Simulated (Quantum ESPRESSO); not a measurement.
# The band structure of BN

BN in the trigonal space group R3m; a = 2.502 Å and c = 10.119 Å. These bands were calculated in Quantum ESPRESSO with the LDA functional (a plane-wave cutoff of 980 eV). Dots are the computed points. Zero is the top of the valence band.

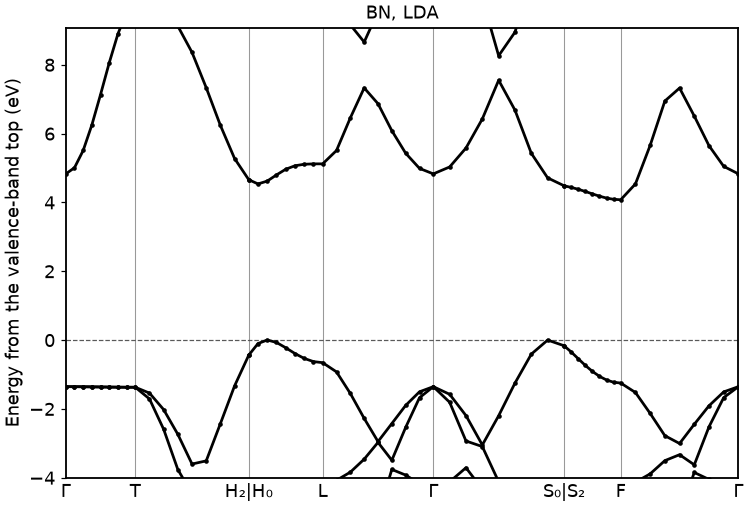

## Questions

1. Where on the path is the highest filled state?
2. Where is the bottom of the conduction band?
3. Is the gap on this path direct, and how large is it?

## Answers

1. Between H₀ and L (about 25 % of the way from H₀). Another maximum, between S₀ and Γ (about 13 % of the way from S₀), lies only 2 meV lower.
2. At F.
3. Indirect, 4.08 eV; the smallest vertical gap is 4.62 eV.

LDA as a rule gives too small a gap, so the measured one is probably larger.

Measured cost of this study's runs, whether or not they are used above (Quantum ESPRESSO's pw.x, LDA, BN, 2 atoms, cutoff 72 Ry), all on 4 MPI ranks of Arm Neoverse V2, shared host:

| run | k-mesh | wall time |
| --- | --- | --- |
| SCF | 10×10×10 | 6.7 s |
| bands at fixed density | – | 2.1 s |

Each time is that of one step. Some steps read the files of earlier runs, which need not all be listed here.

[This study's Quantum ESPRESSO runs used version 7.5.]
